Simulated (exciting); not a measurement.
# NaClO4: the Cl L₂,₃ edge from the Bethe–Salpeter equation, part 2 of 2

Wanted: the near-edge spectrum and the bound core excitons at the Cl L₂,₃ edge of NaClO4.

exciting sodium; X-ray absorption, core-level Bethe-Salpeter equation, exchange and statically screened direct term, Tamm-Dancoff, all-electron LAPW+lo LDA.

So far. Step 5 (Independent particles): Maxima (height): 2.0 eV (0.61), 3.6 eV (0.40), 10.6 eV (0.65), 12.2 eV (0.53) and 15.2 eV (0.30). The spectrum differs from the singlet run by 86 % r.m.s. Moving the earlier curve by +6.3 eV leaves 27 %. The highest maximum lies at 10.6 eV (0.65), against 4.3 eV (1.00). Step 6 (Exchange alone): Maxima (height): 2.1 eV (0.57), 3.7 eV (0.39), 10.7 eV (0.62), 12.2 eV (0.53) and 15.2 eV (0.31). Against the independent-particle run the r.m.s. difference is 5 %.

## (8) Coarser mesh

Changed against the first singlet run: k mesh from 3×3×4 to 2×2×3.

input.xml reads:

```
<input>
  <title>NaClO4</title>
  <structure speciespath="." autormt="false" epslat="1.0e-5">
    <crystal>
      <basevect>-4.6538366863 4.6538366863 5.9583472879</basevect>
      <basevect>4.6538366863 -4.6538366863 5.9583472879</basevect>
      <basevect>4.6538366863 4.6538366863 -5.9583472879</basevect>
    </crystal>
    <species speciesfile="Cl.xml" rmt="1.324">
      <atom coord="0.0000000000 0.0000000000 0.0000000000"/>
    </species>
    <species speciesfile="Na.xml" rmt="1.920">
      <atom coord="0.5000000000 0.5000000000 0.0000000000"/>
    </species>
    <species speciesfile="O.xml" rmt="1.324">
      <atom coord="0.6978541800 0.6978541800 0.6633573700"/>
      <atom coord="0.3021458200 0.9655031900 0.0000000000"/>
      <atom coord="0.9655031900 0.3021458200 0.0000000000"/>
      <atom coord="0.0344968100 0.0344968100 0.3366426300"/>
    </species>
  </structure>
  <groundstate do="skip" xctype="LDA_PW" ngridk="4 4 4" rgkmax="7" gmaxvr="14" nempty="8" swidth="0.001" maxscl="100" epsengy="1e-5"/>
  <xs xstype="BSE" ngridk="2 2 3" ngridq="2 2 3" vkloff="0.097 0.273 0.493" rgkmax="7" nempty="31" gqmax="3" lmaxapwwf="5" lmaxemat="3" broad="0.01654" tevout="true">
    <energywindow intv="6.761 8.441" points="456"/>
    <screening screentype="full" nempty="54"/>
    <BSE xas="true" xasspecies="1" xasatom="1" xasedge="L23" bsetype="singlet" nstlxas="1 27"/>
    <qpointset>
      <qpoint>0 0 0</qpoint>
    </qpointset>
    <plan>
      <doonly task="xsgeneigvec"/>
      <doonly task="writepmatxs"/>
      <doonly task="scrgeneigvec"/>
      <doonly task="scrwritepmat"/>
      <doonly task="screen"/>
      <doonly task="scrcoulint"/>
    </plan>
  </xs>
</input>
```

input.xml for the exchange start (cutoff and plan only) reads:

```
  gqmax="2.5"
  <plan>
    <doonly task="exccoulint"/>
  </plan>
```

input.xml for the last start (plan only) reads:

```
  <plan>
    <doonly task="bse"/>
  </plan>
```

The run is started by

```console
$ OMP_NUM_THREADS=1 mpirun -n 4 exciting
$ OMP_NUM_THREADS=1 mpirun -n 4 exciting
$ OMP_NUM_THREADS=4 exciting
```

Numbers of over 12 decimals in the logs are rounded to 6 here.

Log:

```text
| EXCITING SODIUM started for task xsgeneigvec ( 301)                          =
One-shot GS runs for BSE calculations
One-shot GS runs for k+qmt/2 grids
Info(xsgeneigvec): Generating eigenvectors for Q-point      1
Info(xsgeneigvec): Generation of eigenvectors finished
| EXCITING SODIUM started for task writepmatxs ( 320)                          =
Info(writepmatxs): Momentum matrix elements finished
| EXCITING SODIUM started for task scrgeneigvec ( 401)                         =
One-shot GS runs for BSE calculations
One-shot GS runs for k+qmt/2 grids
[...]
Info(setup_bse_block): Setting up RR part of hamiltonian
Info(setup_bse_block): Singlet spin state
Info(bse): Diagonalizing RR Hamiltonian (TDA)
Info(bse): Invoking Lapack routine ZHEEVR
      1944 eigen solutions found in the interval:
         i1=       1 i2=    1944
Info(bse): Writing excition energies and oscillator strengths to text file.
Info(makespectrum_dist): Making spectrum using formula for coupling with time reversed AR basis.
Info(makespectrum_dist): Using formalism for vanishing momentum transfer.
Info(writederived): Writing quantities derived from the macroscopic dielectric function.
Info(bselauncher): Spectrum finished for iqmt=  1
Info(bselauncher): All done for BSE type singlet
```

Wall time 7.3 min (4 MPI ranks of Intel Xeon at 2.70GHz, shared host).

Wall time by task: xsgeneigvec 11 s, writepmatxs 6.3 s, scrgeneigvec 11 s, scrwritepmat 6.3 s, screen 47 s, scrcoulint 38 s, exccoulint 5.1 min, bse 6.8 s.

These settings are cheaper. Against the singlet run the r.m.s. difference is 8 %. The first bright state moves from -4.36 to -4.29 eV. The lowest bare transition of this run lies at 0.36 eV, against 0.20. A coarse mesh samples few band energies, and it inflates the long-range part of the attraction.

| E (eV) | first run | this run |
| --- | --- | --- |
| -7.0 | 0.03 | 0.03 |
| -6.0 | 0.06 | 0.06 |
| -5.0 | 0.25 | 0.22 |
| -4.0 | 0.59 | 0.67 |
| -3.0 | 0.29 | 0.27 |
| -2.0 | 0.18 | 0.21 |
| -1.0 | 0.07 | 0.07 |
| 0.0 | 0.06 | 0.06 |
| 1.0 | 0.08 | 0.08 |
| 2.0 | 0.16 | 0.15 |
| 3.0 | 0.28 | 0.25 |
| 4.0 | 0.79 | 0.73 |
| 5.0 | 0.62 | 0.68 |
| 6.0 | 0.62 | 0.61 |
| 7.0 | 0.31 | 0.32 |
| 8.0 | 0.18 | 0.19 |
| 9.0 | 0.15 | 0.14 |
| 10.0 | 0.14 | 0.15 |
| 11.0 | 0.17 | 0.16 |
| 12.0 | 0.21 | 0.21 |
| 13.0 | 0.24 | 0.22 |
| 14.0 | 0.27 | 0.29 |
| 15.0 | 0.27 | 0.28 |
| 16.0 | 0.22 | 0.25 |

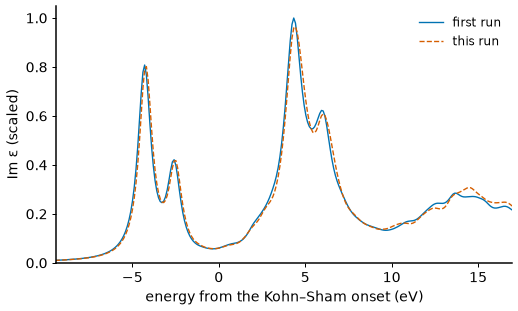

This run beside the first singlet run.

## (9) From independent particles to the full kernel

| level | curve passes 0.15 (eV) | highest maximum (eV) | its height |
| --- | --- | --- | --- |
| IP | 0.9 | 10.6 | 0.65 |
| RPA | 1.0 | 10.7 | 0.62 |
| singlet | -5.3 | 4.3 | 1.00 |

| E (eV) | IP | RPA | singlet |
| --- | --- | --- | --- |
| -7.0 | 0.00 | 0.00 | 0.03 |
| -6.0 | 0.01 | 0.01 | 0.06 |
| -5.0 | 0.01 | 0.01 | 0.25 |
| -4.0 | 0.01 | 0.01 | 0.59 |
| -3.0 | 0.01 | 0.01 | 0.29 |
| -2.0 | 0.02 | 0.01 | 0.18 |
| -1.0 | 0.03 | 0.02 | 0.07 |
| 0.0 | 0.05 | 0.05 | 0.06 |
| 1.0 | 0.17 | 0.15 | 0.08 |
| 2.0 | 0.60 | 0.56 | 0.16 |
| 3.0 | 0.30 | 0.29 | 0.28 |
| 4.0 | 0.33 | 0.33 | 0.79 |
| 5.0 | 0.14 | 0.14 | 0.62 |
| 6.0 | 0.10 | 0.10 | 0.62 |
| 7.0 | 0.11 | 0.10 | 0.31 |
| 8.0 | 0.13 | 0.12 | 0.18 |
| 9.0 | 0.22 | 0.20 | 0.15 |
| 10.0 | 0.49 | 0.44 | 0.14 |
| 11.0 | 0.52 | 0.52 | 0.17 |
| 12.0 | 0.52 | 0.52 | 0.21 |
| 13.0 | 0.36 | 0.37 | 0.24 |
| 14.0 | 0.32 | 0.33 | 0.27 |
| 15.0 | 0.29 | 0.30 | 0.27 |
| 16.0 | 0.26 | 0.26 | 0.22 |

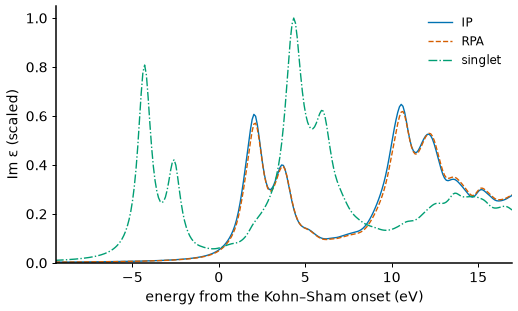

The spectrum at each level.

## (10) What came out

```json
{
  "absorber and edge": "Cl L₂,₃, atom 1",
  "surroundings": "4 O at 1.44 Å (tetrahedral, site symmetry -42m)",
  "first bright state": "-4.36 eV from the Kohn–Sham onset, on this mesh",
  "highest maximum": "4.3 eV",
  "cost of the BSE run": "32 min on 4 MPI ranks of Intel Xeon at 2.70GHz, shared host; the last task ran on as many threads"
}
```

In words: Is a core exciton bound? Yes on this mesh: the first bright state (over 5 % of the brightest) lies at -4.36 eV from the Kohn–Sham onset and at -4.56 eV from the lowest bare transition of its own mesh; weaker or dark states reach down to -4.41 eV. Exchange alone changes the independent-particle spectrum by 5 % r.m.s. With 36 k points the binding energies are rough, and fine structure above the first lines is partly noise of the mesh. Exchange and the short-range direct term aren't converged in the kernel cutoff. The zero comes from the unshifted 4×4×4 ground-state mesh; it is exact only where the band minimum lies on that mesh. The conduction states carry no spin here, so the exchange coupling to the spinor core hole is only partly held. The Kohn–Sham onset, 196 eV, is no photon energy: the scale needs a rigid shift. Bands and screening come from semilocal DFT, whose small gap overscreens. Vibrations and energy-dependent lifetimes are left out. The structure is a Materials Project entry, computed there, and may be a hypothetical form.

[Banner, clock and machine lines of the logs are left out without a mark of their own.]

[Logs are printed without paths, hosts, clocks, repeated set-up lines and the standing remarks that a program may print on its own settings, such as how far it seeks lower states.]

[Hosts, paths, dates, database ids (printed as entryN), source tags and the programs' standing remarks are cut or masked in the printed files.]
